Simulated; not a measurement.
**Charge state 0 of B_As in NaAsF6 (R-3)**

One charge state (0) of a substitutional impurity in NaAsF6 (R-3), run in a cell of 64 host atoms with 1 As taken out and 1 B put in.

Main program and level: unnamed code; plane-wave PAW DFT, PBEsol; relaxation and single points of a defect supercell.

In doubt: warnings of the run leave room for a lower electronic state, so energies may not be the lowest and differences between runs may mislead.

### 1. Starting point

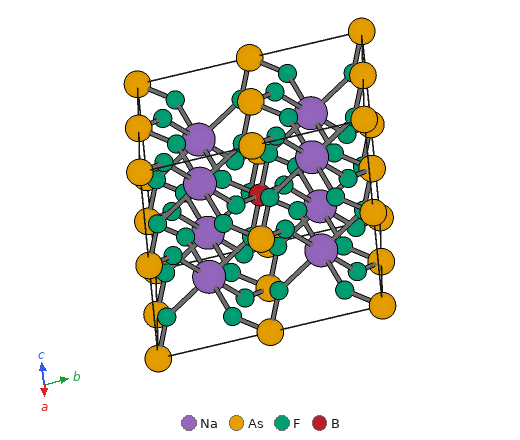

Start, viewed slightly off an axis; sodium purple, arsenic orange, fluorine teal, boron red. Bonds to atoms that aren't drawn are left out. Some periodic images of atoms are drawn too.

The cell holds 64 atoms: 8 Na, 7 As, 48 F and 1 B. Cell: a = 11.316 Å, b = 11.316 Å, c = 11.316 Å, α = 56.8°, β = 56.8°, γ = 56.8°. It derives from NaAsF6 (space group R-3). Nearest the centre at fractional (0.500, 0.500, 0.500): B58 at 0.00 Å, F30 at 1.75 Å, F48 at 1.75 Å, F55 at 1.75 Å, F35 at 1.75 Å, F21 at 1.75 Å, F12 at 1.75 Å, Na25 at 3.90 Å.

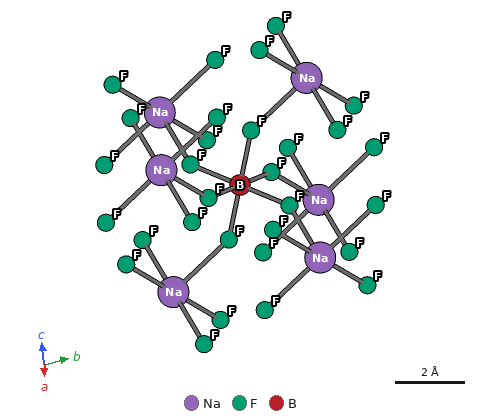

The atoms within 5 Å of the centre.

The host's dielectric constants go in as inputs: 1.84 for the electrons alone, (3.75, 3.75, 3.97) with the ions, from a response run on this crystal (DFPT, PBEsol) at that run's own cell.

The cell's shortest repeat is 10.8 Å.

### 2. Relaxation, PBEsol

Each atom starts 0.05 Å or so off its site in a random direction: a symmetric start keeps its symmetry, and would miss off-centre moves and Jahn–Teller distortions. Forces are taken at one point at (¼, ¼, ¼).

A first try with fixed occupations did not converge (80 cycles in all, 49 s). This run has a Fermi–Dirac width of 0.01 eV.

q0.relax_smeared/input.yaml reads:

```yaml
crystal:
  lattice:
    - [5.38044056, 3.10639881, 9.45774258]
    - [-5.38044056, 3.10639881, 9.45774258]
    - [0.0, -6.21279762, 9.45774258]
  atoms:
    - { symbol: Na, position: [0.25, 0.25, 0.25] }
    - { symbol: As, position: [0.0, 0.0, 0.0] }
    - { symbol: F, position: [0.10462578, 0.447889, 0.34062263] }
    - { symbol: F, position: [0.447889, 0.34062263, 0.10462578] }
    - { symbol: F, position: [0.34062263, 0.10462578, 0.447889] }
    - { symbol: F, position: [0.39537422, 0.052111, 0.15937737] }
    - { symbol: F, position: [0.052111, 0.15937737, 0.39537422] }
    - { symbol: F, position: [0.15937737, 0.39537422, 0.052111] }
    - { symbol: Na, position: [0.25, 0.25, 0.75] }
    - { symbol: As, position: [0.0, 0.0, 0.5] }
    - { symbol: F, position: [0.10462578, 0.447889, 0.84062263] }
    - { symbol: F, position: [0.447889, 0.34062263, 0.60462578] }
    - { symbol: F, position: [0.34062263, 0.10462578, 0.947889] }
    - { symbol: F, position: [0.39537422, 0.052111, 0.65937737] }
    - { symbol: F, position: [0.052111, 0.15937737, 0.89537422] }
    - { symbol: F, position: [0.15937737, 0.39537422, 0.552111] }
    - { symbol: Na, position: [0.25, 0.75, 0.25] }
    - { symbol: As, position: [0.0, 0.5, 0.0] }
    - { symbol: F, position: [0.10462578, 0.947889, 0.34062263] }
    - { symbol: F, position: [0.447889, 0.84062263, 0.10462578] }
    - { symbol: F, position: [0.34062263, 0.60462578, 0.447889] }
    - { symbol: F, position: [0.39537422, 0.552111, 0.15937737] }
    - { symbol: F, position: [0.052111, 0.65937737, 0.39537422] }
    - { symbol: F, position: [0.15937737, 0.89537422, 0.052111] }
    - { symbol: Na, position: [0.25, 0.75, 0.75] }
    - { symbol: As, position: [0.0, 0.5, 0.5] }
    - { symbol: F, position: [0.10462578, 0.947889, 0.84062263] }
    - { symbol: F, position: [0.447889, 0.84062263, 0.60462578] }
    - { symbol: F, position: [0.34062263, 0.60462578, 0.947889] }
    - { symbol: F, position: [0.39537422, 0.552111, 0.65937737] }
    - { symbol: F, position: [0.052111, 0.65937737, 0.89537422] }
    - { symbol: F, position: [0.15937737, 0.89537422, 0.552111] }
    - { symbol: Na, position: [0.75, 0.25, 0.25] }
    - { symbol: As, position: [0.5, 0.0, 0.0] }
    - { symbol: F, position: [0.60462578, 0.447889, 0.34062263] }
    - { symbol: F, position: [0.947889, 0.34062263, 0.10462578] }
    - { symbol: F, position: [0.84062263, 0.10462578, 0.447889] }
    - { symbol: F, position: [0.89537422, 0.052111, 0.15937737] }
    - { symbol: F, position: [0.552111, 0.15937737, 0.39537422] }
    - { symbol: F, position: [0.65937737, 0.39537422, 0.052111] }
    - { symbol: Na, position: [0.75, 0.25, 0.75] }
    - { symbol: As, position: [0.5, 0.0, 0.5] }
    - { symbol: F, position: [0.60462578, 0.447889, 0.84062263] }
    - { symbol: F, position: [0.947889, 0.34062263, 0.60462578] }
    - { symbol: F, position: [0.84062263, 0.10462578, 0.947889] }
    - { symbol: F, position: [0.89537422, 0.052111, 0.65937737] }
    - { symbol: F, position: [0.552111, 0.15937737, 0.89537422] }
    - { symbol: F, position: [0.65937737, 0.39537422, 0.552111] }
    - { symbol: Na, position: [0.75, 0.75, 0.25] }
    - { symbol: As, position: [0.5, 0.5, 0.0] }
    - { symbol: F, position: [0.60462578, 0.947889, 0.34062263] }
    - { symbol: F, position: [0.947889, 0.84062263, 0.10462578] }
    - { symbol: F, position: [0.84062263, 0.60462578, 0.447889] }
    - { symbol: F, position: [0.89537422, 0.552111, 0.15937737] }
    - { symbol: F, position: [0.552111, 0.65937737, 0.39537422] }
    - { symbol: F, position: [0.65937737, 0.89537422, 0.052111] }
    - { symbol: Na, position: [0.75, 0.75, 0.75] }
    - { symbol: B, position: [0.5, 0.5, 0.5] }
    - { symbol: F, position: [0.60462578, 0.947889, 0.84062263] }
    - { symbol: F, position: [0.947889, 0.84062263, 0.60462578] }
    - { symbol: F, position: [0.84062263, 0.60462578, 0.947889] }
    - { symbol: F, position: [0.89537422, 0.552111, 0.65937737] }
    - { symbol: F, position: [0.552111, 0.65937737, 0.89537422] }
    - { symbol: F, position: [0.65937737, 0.89537422, 0.552111] }
  host:
    repeats: [2, 2, 2]
    atoms:
      - { symbol: Na, position: [0.5, 0.5, 0.5] }
      - { symbol: As, position: [0.0, 0.0, 0.0] }
      # ... 6 more atoms of the perfect host
basis:
  ecutwfc: 420
  xc_grid: 2
hamiltonian:
  xc: pbesol
kpoints:
  mp_grid: { grid: [1, 1, 1], shift: [0.25, 0.25, 0.25] }
scf:
  occupations: { method: fermi_dirac, width: 0.01 }
  max_iter: 80
output:
  forces: true
  charged_corrections:
    epsilon: 1.84
    static_epsilon: [3.75, 3.75, 3.97]
    defect_position: [0.5, 0.5, 0.5]
relax:
  f_tol: 0.02
  max_steps: 80
  random_displacement: { amplitude: 0.05, seed: 2008 }
checkpoint:
  write: "../q0.relax_smeared.run"
  compress: false
  write_wavefunctions: true
  write_every: 100000
```

Command:

```bash
> dft run input.yaml --threads 4 --pin off --max-ram 7536MiB --backend cpu --events-out ev --progress --plain --runs-dir out
```

Numbers of over 12 decimals in the logs are rounded to 6 here.

Log:

```text
[... repeated set-up lines and file paths are left out, and long positions are rounded to six places ...]
Engine: dft, x86_64-unknown-linux-gnu
Pseudopotentials: kind: paw
Pseudopotential: Na, paw, valence charge 9, recommended cutoff 420 eV (normal), Na.paw
Pseudopotential: As, paw, valence charge 15, recommended cutoff 420 eV (normal), As.paw
Pseudopotential: F, paw, valence charge 7, recommended cutoff 420 eV (normal), F.paw
Pseudopotential: B, paw, valence charge 3, recommended cutoff 420 eV (normal), B.paw
Functional definition: PBEsol
  exchange = pbesol_x
  correlation = pbesol_c
Crystal: 64 atoms, lattice volume = 948.449 Å³
Basis set: ecut = 420 eV, 18487 PW (Γ), exchange–correlation on 160×160×160 points (8 copies of the dense FFT grid, shifted against one another)
Bands: 322, of which v1, the nominal top of the filled ones, is band 258 counted from 1 (257 counted from 0)
Symmetry: 1 space group operations
k-points: 1
Non-local potential: Na, projectors of the file, l = 0: 3, l = 1: 2, l = 2: 1
Non-local potential: As, projectors of the file, l = 0: 2, l = 1: 2, l = 2: 3, l = 3: 1
Non-local potential: F, projectors of the file, l = 0: 2, l = 1: 2, l = 2: 1
Non-local potential: B, projectors of the file, l = 0: 2, l = 1: 2, l = 2: 1
PAW form: soft (Blöchl's): semilocal exchange-correlation on the pseudo side does not see the compensation charge
PAW frozen core: Na, regenerated for the run's functional, and the local potential with it (the file was generated under x = pbe(κ = 0.804, μ = 0.219515), c = pbe(β = 0.066725))
PAW frozen core: As, regenerated for the run's functional, and the local potential with it (the file was generated under x = pbe(κ = 0.804, μ = 0.219515), c = pbe(β = 0.066725))
PAW frozen core: F, regenerated for the run's functional, and the local potential with it (the file was generated under x = pbe(κ = 0.804, μ = 0.219515), c = pbe(β = 0.066725))
PAW frozen core: B, regenerated for the run's functional, and the local potential with it (the file was generated under x = pbe(κ = 0.804, μ = 0.219515), c = pbe(β = 0.066725))
PAW one-centre angular grid: Na, 110 points (default); XC on 64 Gauss nodes
PAW one-centre angular grid: As, 590 points (default); XC on 64 Gauss nodes
PAW one-centre angular grid: F, 110 points (default); XC on 64 Gauss nodes
PAW one-centre angular grid: B, 110 points (default); XC on 64 Gauss nodes
Initial density: superposition of atomic densities (neutral atoms: chi_scale 0, normalization atom), corrected by the library's trained network
Initial wavefunctions: pseudopotential atomic-orbital guess
Functional: x = pbesol(κ = 0.804, μ = 0.123457), c = pbesol(β = 0.046)
SCF iter   1: F=—  HF=-84084.459288 eV  |F-HF|=—  |Δ(HF+E_count)|=         —  Δρ=1.62e-2  dr2=2.35e0  ethr=1.77e-3  ⟨swp⟩=4.0  Hψ=1148  notcnv=0  defer=55
preconditioner: auto → LDOS  [metal: Δε(μ)=0.006 eV  Ē_g=19.346 eV  σ=0.010 eV  W_gap=0.14  n_scr=246 (ndim 8)  ℏωp=25.0 eV  f_vac=0.326  D(μ)=107.39/eV (n_scr^D=1488)  β→1.0]
SCF iter   2: F=—  HF=-84084.156816 eV  |F-HF|=—  |Δ(HF+E_count)|=   3.02e-1  Δρ=2.94e-2  dr2=4.58e0  ethr=4.55e-4  ⟨swp⟩=3.0  Hψ=592  notcnv=0  defer=56
SCF iter   3: F=—  HF=-84083.576331 eV  |F-HF|=—  |Δ(HF+E_count)|=   5.80e-1  Δρ=1.80e-2  dr2=1.62e0  ethr=4.55e-4  ⟨swp⟩=2.0  Hψ=488  notcnv=0  defer=56
SCF iter   4: F=—  HF=-84083.692353 eV  |F-HF|=—  |Δ(HF+E_count)|=   1.16e-1  Δρ=1.75e-2  dr2=1.18e0  ethr=3.13e-4  ⟨swp⟩=2.0  Hψ=273  notcnv=0  defer=56
SCF iter   5: F=—  HF=-84083.576081 eV  |F-HF|=—  |Δ(HF+E_count)|=   1.16e-1  Δρ=1.66e-2  dr2=1.13e0  ethr=2.28e-4  ⟨swp⟩=2.0  Hψ=372  notcnv=0  defer=56
SCF iter   6: F=—  HF=-84083.541753 eV  |F-HF|=—  |Δ(HF+E_count)|=   3.43e-2  Δρ=2.83e-2  dr2=1.04e1  ethr=2.20e-4  ⟨swp⟩=2.0  Hψ=273  notcnv=0  defer=56  recentre
SCF iter   7: F=—  HF=-84083.535166 eV  |F-HF|=—  |Δ(HF+E_count)|=   6.59e-3  Δρ=1.56e-2  dr2=1.08e0  ethr=2.20e-4  ⟨swp⟩=1.0  Hψ=371  notcnv=0  defer=56
SCF iter   8: F=—  HF=-84083.527528 eV  |F-HF|=—  |Δ(HF+E_count)|=   7.64e-3  Δρ=1.44e-2  dr2=1.29e0  ethr=2.10e-4  ⟨swp⟩=1.0  Hψ=266  notcnv=0  defer=56
SCF iter   9: F=—  HF=-84083.792677 eV  |F-HF|=—  |Δ(HF+E_count)|=   2.65e-1  Δρ=4.28e-2  dr2=2.54e1  ethr=2.10e-4  ⟨swp⟩=3.0  Hψ=373  notcnv=0  defer=55  recentre
SCF iter  10: F=—  HF=-84083.663515 eV  |F-HF|=—  |Δ(HF+E_count)|=   1.29e-1  Δρ=4.23e-2  dr2=2.47e1  ethr=2.10e-4  ⟨swp⟩=1.0  Hψ=267  notcnv=0  defer=55
SCF iter  11: F=—  HF=-84083.641904 eV  |F-HF|=—  |Δ(HF+E_count)|=   2.16e-2  Δρ=4.08e-2  dr2=2.27e1  ethr=2.10e-4  ⟨swp⟩=1.0  Hψ=267  notcnv=0  defer=55
SCF iter  12: F=—  HF=-84083.788368 eV  |F-HF|=—  |Δ(HF+E_count)|=   1.46e-1  Δρ=4.24e-2  dr2=2.52e1  ethr=2.10e-4  ⟨swp⟩=2.0  Hψ=268  notcnv=0  defer=55
SCF iter  13: F=—  HF=-84083.577934 eV  |F-HF|=—  |Δ(HF+E_count)|=   2.10e-1  Δρ=2.14e-2  dr2=2.97e0  ethr=2.10e-4  ⟨swp⟩=1.0  Hψ=371  notcnv=0  defer=55
SCF iter  14: F=—  HF=-84083.518998 eV  |F-HF|=—  |Δ(HF+E_count)|=   5.89e-2  Δρ=8.90e-3  dr2=4.05e-1  ethr=2.10e-4  ⟨swp⟩=2.0  Hψ=268  notcnv=0  defer=55
SCF iter  15: F=—  HF=-84083.513695 eV  |F-HF|=—  |Δ(HF+E_count)|=   5.30e-3  Δρ=1.07e-2  dr2=4.64e-1  ethr=7.85e-5  ⟨swp⟩=1.0  Hψ=371  notcnv=0  defer=56
SCF iter  16: F=—  HF=-84083.508798 eV  |F-HF|=—  |Δ(HF+E_count)|=   4.90e-3  Δρ=3.06e-3  dr2=7.81e-2  ethr=7.85e-5  ⟨swp⟩=1.0  Hψ=266  notcnv=0  defer=56
SCF iter  17: F=—  HF=-84083.510609 eV  |F-HF|=—  |Δ(HF+E_count)|=   1.81e-3  Δρ=7.81e-3  dr2=4.10e-1  ethr=1.51e-5  ⟨swp⟩=1.0  Hψ=266  notcnv=0  defer=56  recentre
SCF iter  18: F=—  HF=-84083.506742 eV  |F-HF|=—  |Δ(HF+E_count)|=   3.87e-3  Δρ=2.73e-3  dr2=7.05e-2  ethr=1.51e-5  ⟨swp⟩=1.0  Hψ=266  notcnv=0  defer=56
SCF iter  19: F=—  HF=-84083.505014 eV  |F-HF|=—  |Δ(HF+E_count)|=   1.73e-3  Δρ=1.88e-3  dr2=1.69e-2  ethr=1.37e-5  ⟨swp⟩=1.0  Hψ=266  notcnv=0  defer=56
SCF iter  20: F=—  HF=-84083.506690 eV  |F-HF|=—  |Δ(HF+E_count)|=   1.68e-3  Δρ=4.12e-3  dr2=2.59e-1  ethr=3.27e-6  ⟨swp⟩=1.0  Hψ=266  notcnv=0  defer=56  recentre
SCF iter  21: F=—  HF=-84083.508126 eV  |F-HF|=—  |Δ(HF+E_count)|=   1.44e-3  Δρ=5.96e-3  dr2=5.10e-1  ethr=3.27e-6  ⟨swp⟩=1.0  Hψ=266  notcnv=0  defer=56
SCF iter  22: F=—  HF=-84083.515124 eV  |F-HF|=—  |Δ(HF+E_count)|=   7.00e-3  Δρ=1.33e-2  dr2=2.67e0  ethr=3.27e-6  ⟨swp⟩=1.0  Hψ=266  notcnv=0  defer=56  recentre
SCF iter  23: F=—  HF=-84083.508084 eV  |F-HF|=—  |Δ(HF+E_count)|=   7.04e-3  Δρ=5.52e-3  dr2=4.85e-1  ethr=3.27e-6  ⟨swp⟩=3.0  Hψ=373  notcnv=0  defer=55
SCF iter  24: F=—  HF=-84083.505267 eV  |F-HF|=—  |Δ(HF+E_count)|=   2.82e-3  Δρ=1.52e-3  dr2=1.27e-2  ethr=3.27e-6  ⟨swp⟩=2.0  Hψ=268  notcnv=0  defer=55
[...]
SCF iter  46: F=—  HF=-84083.505917 eV  |F-HF|=—  |Δ(HF+E_count)|=   2.64e-6  Δρ=1.57e-4  dr2=2.17e-4  ethr=5.72e-8  ⟨swp⟩=1.0  Hψ=267  notcnv=0  defer=55
SCF iter  47: F=—  HF=-84083.505908 eV  |F-HF|=—  |Δ(HF+E_count)|=   8.64e-6  Δρ=1.10e-4  dr2=1.44e-4  ethr=4.20e-8  ⟨swp⟩=1.0  Hψ=267  notcnv=0  defer=55
[...]
SCF iter  53: F=—  HF=-84083.505914 eV  |F-HF|=—  |Δ(HF+E_count)|=   3.74e-7  Δρ=5.22e-5  dr2=3.26e-5  ethr=7.47e-9  ⟨swp⟩=1.0  Hψ=267  notcnv=0  defer=55
SCF iter  54: F=—  HF=-84083.505915 eV  |F-HF|=—  |Δ(HF+E_count)|=   1.08e-6  Δρ=7.64e-5  dr2=4.77e-5  ethr=6.32e-9  ⟨swp⟩=1.0  Hψ=267  notcnv=0  defer=55
SCF iter  55: F=—  HF=-84083.505915 eV  |F-HF|=—  |Δ(HF+E_count)|=   4.18e-7  Δρ=4.55e-5  dr2=2.19e-5  ethr=6.32e-9  ⟨swp⟩=1.0  Hψ=267  notcnv=0  defer=55
SCF iter  56: F=—  HF=-84083.505914 eV  |F-HF|=—  |Δ(HF+E_count)|=   3.72e-7  Δρ=4.15e-5  dr2=1.73e-5  ethr=4.25e-9  ⟨swp⟩=1.0  Hψ=267  notcnv=0  defer=55
SCF iter  57: F=—  HF=-84083.505915 eV  |F-HF|=—  |Δ(HF+E_count)|=   2.88e-7  Δρ=3.46e-5  dr2=1.39e-5  ethr=3.36e-9  ⟨swp⟩=1.0  Hψ=267  notcnv=0  defer=55
SCF iter  58: F=—  HF=-84083.505914 eV  |F-HF|=—  |Δ(HF+E_count)|=   3.11e-7  Δρ=3.20e-5  dr2=1.03e-5  ethr=2.69e-9  ⟨swp⟩=1.0  Hψ=267  notcnv=0  defer=55
SCF iter  59: F=-84083.505908 eV  HF=-84083.505915 eV  |F-HF|=6.77e-6  |Δ(HF+E_count)|=   9.90e-8  Δρ=2.79e-5  dr2=8.03e-6  ethr=1.94e-9  ⟨swp⟩=3.0  Hψ=661  notcnv=0
SCF 1 converged in 59 iterations: F = -84083.505908 eV  dr2 = 8.03e-6
  greatest PAW one-centre occupation: 1.000 electrons in one spin orbital (limit 2), on the As atom at site 25 (counted from 0), in its partial waves of l = 2
relax step   1: F+E_penalty+E_count = -84083.50590780 eV  Δ(F+E_penalty+E_count) = +0.000e0 eV  max|allowed force component| = 3.371e0 eV/Å  Δτ_max = 0.0000 Å  (59 SCF iters, dr2 threshold 1.00e-5 eV, accepted)
[... the SCF cycles and remarks between the steps are left out from here to the last step ...]
relax step   2: F+E_penalty+E_count = -84085.39379497 eV  Δ(F+E_penalty+E_count) = -1.888e0 eV  max|allowed force component| = 2.195e0 eV/Å  Δτ_max = 0.1272 Å  (54 SCF iters, dr2 threshold 1.00e-4 eV, accepted)
relax step   3: F+E_penalty+E_count = -84086.08181832 eV  Δ(F+E_penalty+E_count) = -6.880e-1 eV  max|allowed force component| = 1.533e-1 eV/Å  Δτ_max = 0.2000 Å  (20 SCF iters, dr2 threshold 1.00e-4 eV, accepted)
relax step   4: F+E_penalty+E_count = -84086.09646430 eV  Δ(F+E_penalty+E_count) = -1.465e-2 eV  max|allowed force component| = 7.663e-3 eV/Å  Δτ_max = 0.0404 Å  (43 SCF iters, dr2 threshold 1.47e-6 eV, accepted)
iter 1 solved again at ethr=5.22e-11 eV; its pass at ethr=3.10e-3 eV (dr2=2.69e-7 eV) is discarded
SCF iter   1: F=—  HF=-84086.096471 eV  |F-HF|=—  |Δ(HF+E_count)|=         —  Δρ=5.67e-6  dr2=2.70e-7  ethr=5.22e-11  ⟨swp⟩=1.0  Hψ=895  notcnv=0  defer=56
SCF iter   2: F=—  HF=-84086.096465 eV  |F-HF|=—  |Δ(HF+E_count)|=   6.07e-6  Δρ=2.34e-5  dr2=1.58e-6  ethr=5.22e-11  ⟨swp⟩=2.0  Hψ=523  notcnv=0  defer=56
SCF iter   3: F=—  HF=-84086.096465 eV  |F-HF|=—  |Δ(HF+E_count)|=   4.14e-8  Δρ=1.35e-5  dr2=8.65e-7  ethr=5.22e-11  ⟨swp⟩=2.0  Hψ=283  notcnv=0  defer=56
SCF iter   4: F=—  HF=-84086.096465 eV  |F-HF|=—  |Δ(HF+E_count)|=   2.78e-9  Δρ=1.42e-5  dr2=8.99e-7  ethr=5.22e-11  ⟨swp⟩=1.0  Hψ=266  notcnv=0  defer=56
SCF iter   5: F=—  HF=-84086.096465 eV  |F-HF|=—  |Δ(HF+E_count)|=   9.04e-9  Δρ=8.79e-6  dr2=4.43e-7  ethr=5.22e-11  ⟨swp⟩=1.0  Hψ=266  notcnv=0  defer=56
SCF iter   6: F=—  HF=-84086.096465 eV  |F-HF|=—  |Δ(HF+E_count)|=   3.45e-9  Δρ=5.65e-6  dr2=2.40e-7  ethr=5.22e-11  ⟨swp⟩=1.0  Hψ=266  notcnv=0  defer=56
SCF iter   7: F=—  HF=-84086.096465 eV  |F-HF|=—  |Δ(HF+E_count)|=   3.04e-9  Δρ=6.11e-6  dr2=1.90e-7  ethr=4.66e-11  ⟨swp⟩=1.0  Hψ=266  notcnv=0  defer=56
SCF iter   8: F=-84086.096464 eV  HF=-84086.096465 eV  |F-HF|=6.09e-8  |Δ(HF+E_count)|=   1.25e-8  Δρ=2.78e-6  dr2=8.22e-8  ethr=1.94e-11  ⟨swp⟩=2.0  Hψ=707  notcnv=0
SCF 5 converged in 8 iterations: F = -84086.096464 eV  dr2 = 8.22e-8
relax step   5: F+E_penalty+E_count = -84086.09646446 eV  Δ(F+E_penalty+E_count) = -1.572e-7 eV  max|allowed force component| = 7.666e-3 eV/Å  Δτ_max = 0.0000 Å  (8 SCF iters, accepted)
NSCF: frozen V_eff on 1 k-points
the band table was solved once a step of the walk had ended and its energy, with any forces and stress, was formed, with the checks that follow a solve (1252 applications of the Hamiltonian). They found nothing against the state; [...]
SCF converged after 8 iterations
Free energy (F): -84086.096464 eV
Harris-Foulkes:  -84086.096465 eV  (|F-HF|=6.09e-8)
Internal energy: -84086.058308 eV  (E = F + TS)
E sigma→0 (E₀):  -84086.077386 eV
Entropy (-TS):   -0.038157 eV (-0.596 meV/atom)
Fermi energy:    -0.811741 eV
--- Per-component energies (eV) ---
  E_band       = -7288.773946
  E_kinetic    = 11618.546368
  E_local      = -65994.735700  (includes V_loc(G=0)·N_el)
  E_nonlocal   = -134.339978
  E_hartree    = 27502.535927
  E_xc         = -4628.467204
  E_vxc        = -5813.705442  (∫ρ·V_xc dr)
  E_paw        = -24018.986696  (= ΣΔE_a)
  E_vpaw       = -1969.712689  (= ΣTr[D̂ρ^β])
  E_aug_tail   = 0.097663  (compensation charges beyond the density's cutoff)
  E_ewald      = -28439.963196
  E_core_change = 9.254508  (= ΣΔE_core)
  E_smearing   = -0.038157  (= −TS)
  E_closure    = -0.000000  (closes the sum)
  Σ components = -84086.096464   (vs F -84086.096464, Δ=0.00e0)
--- Forces (eV/Å), atoms counted from 1 ---
  atom   1  Na    -0.00062966    -0.00098265     0.00049518
  atom   2  As     0.00223041     0.00078770     0.00237421
  [... 6 atoms left out ...]
  atom   9  Na    -0.00195682     0.00211553     0.00253028
  [... 2 atoms left out ...]
  atom  12  F      0.00096947    -0.00347560     0.00343162
  [... 4 atoms left out ...]
  atom  17  Na    -0.00014152     0.00095398     0.00475184
  [... 3 atoms left out ...]
  atom  21  F     -0.00318578     0.00185627     0.00242437
  [... 8 atoms left out ...]
  atom  30  F     -0.00420126    -0.00359333    -0.00284785
  [... 2 atoms left out ...]
  atom  33  Na     0.00095650    -0.00361477     0.00387870
  [... 1 atom left out ...]
  atom  35  F      0.00185403     0.00257159     0.00276833
  [... 12 atoms left out ...]
  atom  48  F      0.00497045    -0.00142053    -0.00060917
  [... 6 atoms left out ...]
  atom  55  F      0.00049999     0.00513464    -0.00289739
  [... 2 atoms left out ...]
  atom  58  B      0.00071308     0.00033613    -0.00226398
  [... 6 atoms left out ...]
  max |Σ_I F_I| component: 2.01e-4 eV/Å
--- Band table (eV) ---
  k-point 0: bands = ["-47.7611", "-47.7605", "-47.7436", "-47.7427", [... 314 left out ...] "13.3979", "13.4972", "13.5240", "13.5267"]
--- Relaxed structure (5 steps of the walk, 5 accepted, 0 SCFs on fresh bases) ---
  F+E_penalty+E_count = -84086.09646446 eV   max|allowed force component| = 7.666e-3 eV/Å
  atoms:
    - { symbol: Na, position: [0.250871, 0.250234, 0.249850] }
    - { symbol: As, position: [-0.000109, 0.000676, 0.000146] }
    [... 6 atoms left out ...]
    - { symbol: Na, position: [0.253110, 0.251876, 0.747527] }
    [... 2 atoms left out ...]
    - { symbol: F, position: [0.431924, 0.371202, 0.601049] }
    [... 4 atoms left out ...]
    - { symbol: Na, position: [0.252073, 0.746822, 0.252806] }
    [... 3 atoms left out ...]
    - { symbol: F, position: [0.370231, 0.601586, 0.432547] }
    [... 8 atoms left out ...]
    - { symbol: F, position: [0.398677, 0.568217, 0.629815] }
    [... 2 atoms left out ...]
    - { symbol: Na, position: [0.746302, 0.254089, 0.251530] }
    [... 1 atom left out ...]
    - { symbol: F, position: [0.600570, 0.433057, 0.370735] }
    [... 12 atoms left out ...]
    - { symbol: F, position: [0.629003, 0.399685, 0.567975] }
    [... 6 atoms left out ...]
    - { symbol: F, position: [0.567262, 0.630126, 0.399510] }
    [... 2 atoms left out ...]
    - { symbol: B, position: [0.499649, 0.500724, 0.500362] }
    [... 6 atoms left out ...]
```

The job ended after 3.5 min (4 threads of AMD EPYC 7R32 (Zen 2), shared host; peak memory 2.4 GiB).

(Continued in part 2 of 2.)

[Logs are printed without paths, hosts, clocks, repeated set-up lines and the standing remarks that a program may print on its own settings, such as how far it seeks lower states.]

[Hosts, paths, dates, database ids (printed as entryN), source tags and the programs' standing remarks are cut or masked in the printed files.]

[A defect's name tells the site on which it was built; relaxed atoms can leave that site.]

[For some hosts the program warned that the k-mesh of the response run may be too coarse for force constants and the static dielectric constant; such warnings are not shown here.]
